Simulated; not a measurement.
# Simulated XPS, UPS and emission spectra of Rb2ThSi3O9, part 2 of 3

What would valence photoemission of Rb2ThSi3O9 look like, and what sets its shape? Spin–orbit coupling is left out of the bands unless a step names it.

DFT, PBE, plane-wave PAW, default files, scalar-relativistic (the session's first sound run).

So far: Set-up; Self-consistent run, DOS and bands.

## 2. Self-consistent run, DOS and bands (continued)

Shapes are the site's partial DOS without matrix elements, which overweights lines from ligand s bands. Emission peaks, by row, the first 40 of 71 rows:

```csv
line,energy (eV),height (%)
Si K-beta,-18.18,56.87
Si K-beta,-17.38,100
Si K-beta,-16.68,81.23
Si K-beta,-7.13,29.53
Si K-beta,-5.58,56.55
Si K-beta,-4.13,76.83
Si K-beta,-3.13,56.42
Si K-beta,-1.68,33.26
"Si K-beta, E along x",-19.23,27.47
"Si K-beta, E along x",-18.18,78.04
"Si K-beta, E along x",-17.38,93.23
"Si K-beta, E along x",-8.68,8.141
"Si K-beta, E along x",-7.13,42.94
"Si K-beta, E along x",-5.58,81.81
"Si K-beta, E along x",-4.23,64.81
"Si K-beta, E along x",-1.63,42.84
"Si K-beta, E along y",-19.23,27.47
"Si K-beta, E along y",-18.18,78.04
"Si K-beta, E along y",-17.38,93.23
"Si K-beta, E along y",-8.68,8.141
"Si K-beta, E along y",-7.13,42.94
"Si K-beta, E along y",-5.58,81.81
"Si K-beta, E along y",-4.23,64.81
"Si K-beta, E along y",-1.63,42.84
"Si K-beta, E along z",-17.33,117.8
"Si K-beta, E along z",-16.58,155.1
"Si K-beta, E along z",-13.33,40.24
"Si K-beta, E along z",-8.73,8.202
"Si K-beta, E along z",-4.08,106.2
"Si K-beta, E along z",-3.08,87.47
"Si K-beta, E along z",-0.7301,16.43
"Si L2,3",-19.23,97.97
"Si L2,3",-18.18,98.95
"Si L2,3",-17.38,7.497
"Si L2,3",-16.83,13.45
"Si L2,3",-13.48,14.71
"Si L2,3",-7.13,100
"Si L2,3",-4.48,21.38
"Si L2,3",-3.48,5.008
O K,-7.13,36.27
```

The broadened DOS, unweighted empty DOS by E, zero at the valence-band maximum; read off at these points:

```csv
E (eV),"broadened DOS, unweighted empty DOS (states/eV/cell)"
4.00,8.6e-5
4.50,0.0482
5.00,0.677
5.50,5.47
6.00,25.5
6.24,32.1
6.50,29.9
7.00,24.2
7.50,14.7
```

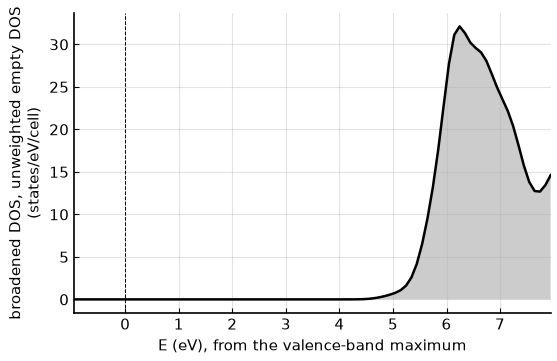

Broadened DOS, unweighted empty DOS against E.

The spectra weight each projected shell by its atomic cross section (Dirac–Hartree–Slater) and angular factor, for linear light with the analyser at 54.7° from the polarisation. Broadening, on top of any smearing of the DOS itself: a Gaussian of 0.15 eV and a Lorentzian of 0.2 eV plus 0 times the binding energy (full widths), Fermi edge at 300 K. Curves are cut 10 eV under the photon energy, above any shell that the free atom's threshold puts out of reach, or at the lower edge of the window: 7.6 eV at 21.2 eV, 26.1 eV at 100 eV, 26.1 eV at 900 eV, 26.1 eV at 1486.7 eV and 26.1 eV at 5950 eV. A star in tables and legends marks shells that hold the states left over by the projection (0.8 % of the filled ones), a stand-in for orbitals that the files don't project on. Dipole terms alone, which is rough above 3 keV; no background, satellites or final-state effects.

How the area divides among the shells (%):

```csv
shell,21.2 eV,100 eV,900 eV,1486.7 eV,5950 eV
O 2s,0.0,20.2,32.4,27.2,14.2
O 2p,95.2,68.1,10.8,5.7,0.8
Rb 4s,0.0,1.8,10.2,13.0,22.0
Rb 4p,0.0,2.8,28.8,32.4,26.4
Si 3s,0.1,0.8,2.2,2.2,1.8
Si 3p,0.3,1.8,1.3,0.8,0.2
Th 6p,0.0,2.2,8.0,11.9,29.6
Th 6d,3.6,0.3,1.5,2.2,3.0
Th 5f,0.7,1.9,4.5,4.3,1.4
```

At this level the gap is 4.65 eV on the path.

## 3. With a Hubbard U

This step: DFT, PBE+U, plane-wave PAW, default files, scalar-relativistic.

Semilocal functionals spread d and f electrons too much; a Hubbard U localises them.

The input, input.yaml:

```yaml
crystal:
  lattice:
    - [7.3064, 0.0, 0.0]
    - [-3.6532, 6.3275280102, 0.0]
    - [0.0, 0.0, 10.604]
  atoms:
    - { symbol: Th, position: [0.0, 0.0, 0.5] }
    - { symbol: Th, position: [0.0, 0.0, 0.0] }
    - { symbol: Rb, position: [0.6666666667, 0.3333333333, 0.44068] }
    - { symbol: Rb, position: [0.3333333333, 0.6666666667, 0.94068] }
    - { symbol: Rb, position: [0.3333333333, 0.6666666667, 0.55932] }
    - { symbol: Rb, position: [0.6666666667, 0.3333333333, 0.05932] }
    - { symbol: Si, position: [0.7325, 0.134, 0.75] }
    - { symbol: Si, position: [0.134, 0.4015, 0.25] }
    - { symbol: Si, position: [0.4015, 0.2675, 0.75] }
    - { symbol: Si, position: [0.2675, 0.866, 0.25] }
    - { symbol: Si, position: [0.866, 0.5985, 0.75] }
    - { symbol: Si, position: [0.5985, 0.7325, 0.25] }
    - { symbol: O, position: [0.4931, 0.1032, 0.75] }
    - { symbol: O, position: [0.1032, 0.6101, 0.25] }
    - { symbol: O, position: [0.6101, 0.5069, 0.75] }
    - { symbol: O, position: [0.5069, 0.8968, 0.25] }
    - { symbol: O, position: [0.8968, 0.3899, 0.75] }
    - { symbol: O, position: [0.3899, 0.4931, 0.25] }
    - { symbol: O, position: [0.032, 0.2746, 0.3776] }
    - { symbol: O, position: [0.2746, 0.2426, 0.8776] }
    - { symbol: O, position: [0.2426, 0.968, 0.3776] }
    - { symbol: O, position: [0.968, 0.7254, 0.8776] }
    - { symbol: O, position: [0.7254, 0.7574, 0.3776] }
    - { symbol: O, position: [0.7574, 0.032, 0.8776] }
    - { symbol: O, position: [0.968, 0.7254, 0.6224] }
    - { symbol: O, position: [0.7254, 0.7574, 0.1224] }
    - { symbol: O, position: [0.7574, 0.032, 0.6224] }
    - { symbol: O, position: [0.032, 0.2746, 0.1224] }
    - { symbol: O, position: [0.2746, 0.2426, 0.6224] }
    - { symbol: O, position: [0.2426, 0.968, 0.1224] }
kpoints:
  mp_grid: { grid: [3, 3, 2] }
  band_path:
    path:
      - [[0.0, 0.0, 0.0], [0.5, 0.0, 0.0], [0.333333, 0.333333, 0.0], [0.0, 0.0, 0.0], [0.0, 0.0, 0.5], [0.5, 0.0, 0.5], [0.333333, 0.333333, 0.5], [0.0, 0.0, 0.5]]
      - [[0.5, 0.0, 0.5], [0.5, 0.0, 0.0]]
      - [[0.333333, 0.333333, 0.5], [0.333333, 0.333333, 0.0]]
    npoints: 6
scf:
  occupations: { method: fermi_dirac, width: 0.02 }
  n_extra_bands: 40
hamiltonian:
  xc: pbe
  pseudopotentials: { kind: paw }
  hubbard: [{ species: Th, l: f, u_eff: 6 }]
output:
  forces: true
  stress: true
  dos:
    projected:
      site_lists:
        Th1: [0, 1]
        Rb3: [2, 3, 4, 5]
        Si7: [6, 7, 8, 9, 10, 11]
        O13: [12, 13, 14, 15, 16, 17]
        O19: [18, 19, 20, 21, 22, 23, 24, 25, 26, 27, 28, 29]
    de: 0.05
    e_range: [-30, 12]
    nscf_kmesh: { grid: [6, 6, 4] }
  fatbands: true
```

On the command line:

```console
$ dft run input.yaml --threads 4 --pin off --max-ram 8192MiB --backend cpu --events-out ev --progress --plain --runs-dir out
```

Numbers of over 12 decimals in the logs are rounded to 6 here.

Log:

```text
[...]
Rb: projections on atomic orbitals take those of the free atom [Ar 3d10] 4s2 4p6 5s1, of charge +0.00 (hamiltonian.pseudopotentials.projection_atoms); the dataset's partial waves leave at most 2.5e-6 of an orbital's norm unspanned inside its sphere
Si: projections on atomic orbitals take those of the free atom [Ne] 3s2 3p2, of charge +0.00 (hamiltonian.pseudopotentials.projection_atoms); the dataset's partial waves leave at most 6.1e-8 of an orbital's norm unspanned inside its sphere
O: projections on atomic orbitals take those of the free atom [He] 2s2 2p4, of charge +0.00 (hamiltonian.pseudopotentials.projection_atoms); the dataset's partial waves leave at most 1.9e-8 of an orbital's norm unspanned inside its sphere
[...]
Crystal: 30 atoms, lattice volume = 490.238 Å³
Basis set: ecut = 420 eV, 9551 PW (Γ), exchange–correlation on 100×100×144 points (8 copies of the dense FFT grid, shifted against one another)
Bands: 136, of which v1, the nominal top of the filled ones, is band 96 counted from 1 (95 counted from 0)
Symmetry: 12 space group operations
[...]
k-points: 6 of 18
[...]
SCF iter   1: F=—  HF=-53612.571120 eV  |F-HF|=—  |Δ(HF+E_count)|=         —  Δρ=6.89e-2  dr2=3.04e1  ethr=3.10e-3  ⟨swp⟩=6.0  Hψ=3657  notcnv=0  defer=69
[...]
SCF iter  10: F=-53603.808128 eV  HF=-53603.808128 eV  |F-HF|=3.67e-9  |Δ(HF+E_count)|=   1.05e-7  Δρ=6.87e-7  dr2=2.83e-9  ethr=5.21e-11  ⟨swp⟩=14.5  Hψ=5592  notcnv=0
SCF 1 converged in 10 iterations: F = -53603.808128 eV  dr2 = 2.83e-9
[...]
NSCF: frozen V_eff on 57 k-points
[...]
SCF converged after 10 iterations
Free energy (F): -53603.808128 eV
[...]
Internal energy: -53603.808128 eV  (E = F + TS)
E sigma→0 (E₀):  -53603.808128 eV
Fermi energy:    6.896480 eV
[...]
--- Forces (eV/Å), atoms counted from 1 ---
  atom   1  Th    -0.00000000    -0.00000000     0.00000000
  atom   2  Th     0.00000000    -0.00000000     0.00000000
  atom   3  Rb     0.00000000     0.00000000     0.00542178
  atom   4  Rb    -0.00000000    -0.00000000     0.00542178
  atom   5  Rb    -0.00000000    -0.00000000    -0.00542178
  atom   6  Rb     0.00000000     0.00000000    -0.00542178
  atom   7  Si    -0.07490283    -0.02212109     0.00000000
  atom   8  Si    -0.05660884     0.05380721     0.00000000
  atom   9  Si     0.01829399     0.07592830     0.00000000
  atom  10  Si     0.07490283     0.02212109     0.00000000
  atom  11  Si     0.05660884    -0.05380721     0.00000000
  atom  12  Si    -0.01829399    -0.07592830     0.00000000
  atom  13  O     -0.12906218    -0.52431272     0.00000000
  atom  14  O     -0.51859922    -0.15038523     0.00000000
  atom  15  O     -0.38953704     0.37392749     0.00000000
  atom  16  O      0.12906218     0.52431272     0.00000000
  atom  17  O      0.51859922     0.15038523     0.00000000
  atom  18  O      0.38953704    -0.37392749     0.00000000
  atom  19  O     -0.29224699     0.00097598     0.31957187
  atom  20  O     -0.14527827     0.25358131     0.31957187
  atom  21  O      0.14696872     0.25260533     0.31957187
  atom  22  O      0.29224699    -0.00097598     0.31957187
  atom  23  O      0.14527827    -0.25358131     0.31957187
  atom  24  O     -0.14696872    -0.25260533     0.31957187
  atom  25  O      0.29224699    -0.00097598    -0.31957187
  atom  26  O      0.14527827    -0.25358131    -0.31957187
  atom  27  O     -0.14696872    -0.25260533    -0.31957187
  atom  28  O     -0.29224699     0.00097598    -0.31957187
  atom  29  O     -0.14527827     0.25358131    -0.31957187
  atom  30  O      0.14696872     0.25260533    -0.31957187
  max |Σ_I F_I| component: 2.22e-16 eV/Å
--- Stress (GPa, compression-positive) ---
        5.780971      -0.000000      -0.000000
        0.000000       5.780971       0.000000
       -0.000000       0.000000       6.228275
  P = ⅓ Tr σ = 5.9301 GPa (59.301 kbar)
--- Band table (eV; the first three rows and the last of 6) ---
  k-point 0: bands = [... 92 lower, 4.2378, 4.4804, 4.5225, 4.5225, 9.1986, 11.0482, 11.0840, 11.0840, ... 36 higher]
  k-point 1: bands = [... 92 lower, 4.2336, 4.2336, 4.3554, 4.3554, 9.8925, 9.8925, 11.3003, 11.3003, ... 36 higher]
  k-point 2: bands = [... 92 lower, 4.2875, 4.4386, 4.4733, 4.5512, 9.9529, 10.7976, 10.9888, 11.1321, ... 36 higher]
  k-point 5: bands = [... 92 lower, 4.3405, 4.3405, 4.3742, 4.3742, 10.9152, 10.9152, 11.2698, 11.2698, ... 36 higher]
Occupation matrices written to <dir>
```

Run time: 1.8 min. Hardware: 4 threads of Arm Neoverse V2, shared host; peak memory 4.1 GiB.

This step gave:

| Property | Result |
| --- | --- |
| free energy | -53603.8081 eV |
| Fermi energy | 6.896 eV |
| pressure | 5.930 GPa |
| gap on the k-mesh | 4.647 eV |
| share of occupied states in no projected shell | 0.0081 of the occupied states in the window |
| gap on the path | 4.627 eV |
| least direct gap on the path | 4.676 eV |
| valence top on path | 0.021 eV |

Electronic bands along the path, in eV, zero at the valence-band maximum; v1 is the highest filled band, c1 the lowest empty one:

```csv
point,v4,v3,v2,v1,c1,c2
Γ,-0.31,-0.07,-0.03,-0.03,4.65,6.50
M,-0.19,-0.16,-0.10,0.02,5.99,6.06
K,-0.33,-0.09,-0.09,0.00,6.14,6.14
Γ,-0.31,-0.07,-0.03,-0.03,4.65,6.50
A,-0.32,-0.32,-0.20,-0.20,5.34,5.34
L,-0.21,-0.21,-0.16,-0.16,6.31,6.31
H,-0.21,-0.21,-0.18,-0.18,6.36,6.36
A,-0.32,-0.32,-0.20,-0.20,5.34,5.34
jump to L,-0.21,-0.21,-0.16,-0.16,6.31,6.31
M,-0.19,-0.16,-0.10,0.02,5.99,6.06
jump to H,-0.21,-0.21,-0.18,-0.18,6.36,6.36
K,-0.33,-0.09,-0.09,0.00,6.14,6.14
```

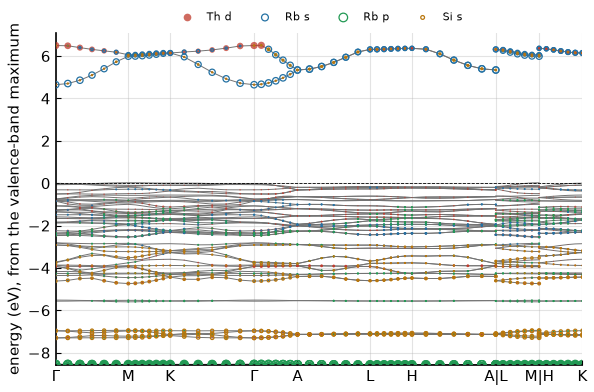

Electronic bands along the path; dots are coloured as in the legend, and their area grows with the weight.

The DOS has structure finer than the step of the table below, so its rows give means over 2.5 eV, whole bins alone (the curve runs from -26.0 to 8.69 eV). Peaks (eV: height): total -24.51: 80, -17.51: 101, -8.61: 101, 8.09: 66.3; O 2p -1.51: 37.9, -0.81: 42.3, -0.61: 36.5, -0.11: 38.1; Rb 4p -8.61: 99.0; Si 3p -18.21: 3.99, -17.51: 12.2, -16.51: 4.57, -5.51: 6.58; Th 6d 6.59: 14.2, 6.89: 18.8.

* holds the states left over by the projection beside any projected weight of its own. The DOS by E, zero at the valence-band maximum; means over each step; 7 of 14 lines; values in states/eV/cell:

```csv
E (eV),total,O 2p,Rb 4p,Si 3p,Th 6d,O 2s,Rb 5p*
-22.5,0,0,0,0,0,0,0
-20.0,1.60,0.0414,3.3e-4,0.0963,0.0119,1.02,0
-17.5,12.8,0.170,0.00541,1.44,0.293,8.91,0
-15.0,3.64,0.358,0.00147,0.110,9.1e-4,0.693,0
-12.5,1.16,0.0992,6.0e-4,0.0513,1.1e-4,0.260,0
-10.0,2.47,0.0292,2.40,0.0230,0.00351,0.00673,6.5e-4
-7.5,10.3,2.20,6.98,0.219,0.0507,0.242,0.0329
-5.0,7.77,5.75,0,0.991,0.356,0.300,0.116
-2.5,19.9,16.9,0,0.841,0.657,0.405,0.424
0.0,12.3,11.4,0,0.145,0.142,0.0550,0.205
2.5,0,0,0,0,0,0,0
5.0,1.24,0.0735,0,0.0640,0.131,0.156,0.130
```

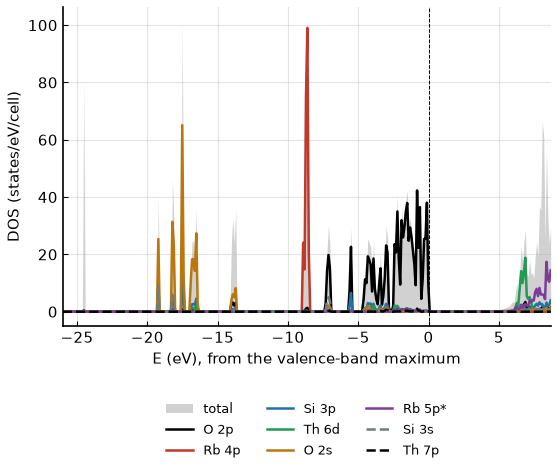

DOS, plotted against E.

Side by side:

```csv
quantity,this run,base run,difference
gap on the path (eV),4.6265,4.6517,-0.0252
least direct gap on the path (eV),4.6761,4.7312,-0.0551
gap on the k-mesh (eV),4.6475,4.6670,-0.0195
```

One result that differs is the least direct gap on the path, 4.68 eV against 4.73 eV.

## 4. With RPBE

This step: DFT, RPBE, plane-wave PAW, default files, scalar-relativistic.

The run is repeated with RPBE on the same cell, to see how much the levels hang on the functional.

Changes to input.yaml since step 3:

```diff
@@ -48,5 +48,4 @@
 hamiltonian:
-  xc: pbe
+  xc: rpbe
   pseudopotentials: { kind: paw }
-  hubbard: [{ species: Th, l: f, u_eff: 6 }]
 output:
```

Log:

```text
[...]
Crystal: 30 atoms, lattice volume = 490.238 Å³
Basis set: ecut = 420 eV, 9551 PW (Γ), exchange–correlation on 100×100×144 points (8 copies of the dense FFT grid, shifted against one another)
Bands: 136, of which v1, the nominal top of the filled ones, is band 96 counted from 1 (95 counted from 0)
Symmetry: 12 space group operations
[...]
k-points: 6 of 18
[...]
SCF iter   1: F=—  HF=-53720.335143 eV  |F-HF|=—  |Δ(HF+E_count)|=         —  Δρ=3.72e-3  dr2=6.18e-2  ethr=1.77e-3  ⟨swp⟩=5.8  Hψ=3748  notcnv=0  defer=91
[...]
SCF iter   8: F=-53720.335737 eV  HF=-53720.335736 eV  |F-HF|=4.97e-8  |Δ(HF+E_count)|=   1.28e-6  Δρ=1.56e-6  dr2=1.35e-8  ethr=5.21e-11  ⟨swp⟩=13.5  Hψ=4706  notcnv=0
SCF 1 converged in 8 iterations: F = -53720.335737 eV  dr2 = 1.35e-8
[...]
SCF converged after 8 iterations
Free energy (F): -53720.335737 eV
[...]
Internal energy: -53720.335737 eV  (E = F + TS)
E sigma→0 (E₀):  -53720.335737 eV
Fermi energy:    7.166281 eV
[...]
--- Forces (eV/Å), atoms counted from 1 ---
  atom   1  Th     0.00000000    -0.00000000     0.00000000
  atom   2  Th     0.00000000    -0.00000000     0.00000000
  atom   3  Rb     0.00000000     0.00000000    -0.01554460
  atom   4  Rb    -0.00000000    -0.00000000    -0.01554460
  atom   5  Rb    -0.00000000     0.00000000     0.01554460
  atom   6  Rb     0.00000000     0.00000000     0.01554460
  atom   7  Si    -0.05284087     0.03609449     0.00000000
  atom   8  Si     0.00483831     0.06380878     0.00000000
  atom   9  Si     0.05767918     0.02771429     0.00000000
  atom  10  Si     0.05284087    -0.03609449     0.00000000
  atom  11  Si    -0.00483831    -0.06380878     0.00000000
  atom  12  Si    -0.05767918    -0.02771429     0.00000000
  atom  13  O     -0.15721285    -0.69168469     0.00000000
  atom  14  O     -0.67762293    -0.20969202     0.00000000
  atom  15  O     -0.52041008     0.48199266     0.00000000
  atom  16  O      0.15721285     0.69168469     0.00000000
  atom  17  O      0.67762293     0.20969202     0.00000000
  atom  18  O      0.52041008    -0.48199266     0.00000000
  atom  19  O     -0.22517489    -0.35356055     0.67981794
  atom  20  O     -0.41877986     0.01822690     0.67981794
  atom  21  O     -0.19360498     0.37178745     0.67981794
  atom  22  O      0.22517489     0.35356055     0.67981794
  atom  23  O      0.41877986    -0.01822690     0.67981794
  atom  24  O      0.19360498    -0.37178745     0.67981794
  atom  25  O      0.22517489     0.35356055    -0.67981794
  atom  26  O      0.41877986    -0.01822690    -0.67981794
  atom  27  O      0.19360498    -0.37178745    -0.67981794
  atom  28  O     -0.22517489    -0.35356055    -0.67981794
  atom  29  O     -0.41877986     0.01822690    -0.67981794
  atom  30  O     -0.19360498     0.37178745    -0.67981794
  max |Σ_I F_I| component: 3.33e-16 eV/Å
--- Stress (GPa, compression-positive) ---
        7.313514      -0.000000      -0.000000
        0.000000       7.313514       0.000000
       -0.000000       0.000000       7.993033
  P = ⅓ Tr σ = 7.5400 GPa (75.400 kbar)
--- Band table (eV; the first three rows and the last of 6) ---
  k-point 0: bands = [... 92 lower, 4.3561, 4.6042, 4.6042, 4.6173, 9.6136, 10.4108, 10.5153, 10.7312, ... 36 higher]
  k-point 1: bands = [... 92 lower, 4.3321, 4.3321, 4.4898, 4.4898, 10.2921, 10.2921, 10.4620, 10.4620, ... 36 higher]
  k-point 2: bands = [... 92 lower, 4.3430, 4.5341, 4.5700, 4.6776, 10.3215, 10.3854, 10.5059, 10.7261, ... 36 higher]
  k-point 5: bands = [... 92 lower, 4.4203, 4.4203, 4.4799, 4.4799, 10.4360, 10.4360, 10.7918, 10.7918, ... 36 higher]
```

Elapsed: 1.7 min, on 4 threads; peak memory 2.7 GiB; 6.6 min of CPU time.

This step gave:

```yaml
free_energy: -53720.3357 eV
fermi_energy: 7.166 eV
pressure: 7.540 GPa
gap_on_the_k_mesh: 4.936 eV
share_of_occupied_states_in_no_projected_shell: 0.008 of the occupied states in the window
gap_on_the_path: 4.921 eV
least_direct_gap_on_the_path: 4.996 eV
valence_top_on_path: 0.0146 eV
```

Electronic bands along the path, in eV, zero at the valence-band maximum; v1 is the highest filled band, c1 the lowest empty one:

```csv
point,v4,v3,v2,v1,c1,c2,c3,c4
Γ,-0.32,-0.07,-0.07,-0.06,4.94,5.73,5.84,6.05
M,-0.28,-0.17,-0.12,0.01,5.70,5.83,6.03,6.07
K,-0.42,-0.12,-0.12,0.00,5.70,5.83,6.06,6.08
Γ,-0.32,-0.07,-0.07,-0.06,4.94,5.73,5.84,6.05
A,-0.34,-0.34,-0.19,-0.19,5.62,5.62,5.78,5.78
L,-0.26,-0.26,-0.19,-0.19,5.76,5.76,6.11,6.11
H,-0.26,-0.26,-0.20,-0.20,5.76,5.76,6.11,6.11
A,-0.34,-0.34,-0.19,-0.19,5.62,5.62,5.78,5.78
jump to L,-0.26,-0.26,-0.19,-0.19,5.76,5.76,6.11,6.11
M,-0.28,-0.17,-0.12,0.01,5.70,5.83,6.03,6.07
jump to H,-0.26,-0.26,-0.20,-0.20,5.76,5.76,6.11,6.11
K,-0.42,-0.12,-0.12,0.00,5.70,5.83,6.06,6.08
```

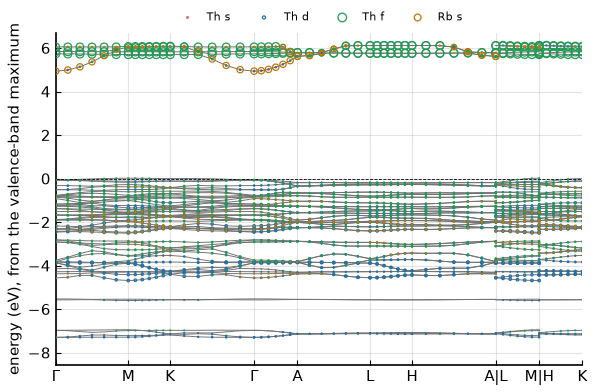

Electronic bands along the path; dots are coloured as in the legend, and their area grows with the weight.

Side by side:

```csv
quantity,this run,base run,difference
gap on the path (eV),4.9213,4.6517,0.270
least direct gap on the path (eV),4.9963,4.7312,0.265
gap on the k-mesh (eV),4.9360,4.6670,0.269
```

One result that differs is the gap on the path, 4.92 eV against 4.65 eV.

At this level the gap is 4.92 eV on the path.

(Continued in part 3 of 3.)

[Logs are printed without paths, hosts, clocks, repeated set-up lines and the standing remarks that a program may print on its own settings, such as how far it seeks lower states.]

[Hosts, paths, dates, database ids (printed as entryN), source tags and the programs' standing remarks are cut or masked in the printed files.]

[Maps of the electrostatic potential energy from the program leave out the sawtooth potential of an applied field or a dipole correction, so their vacuum need not be flat; work functions include it.]

[Peak lists hold at most the 14 tallest peaks of each spectrum; further lines can be left out.]
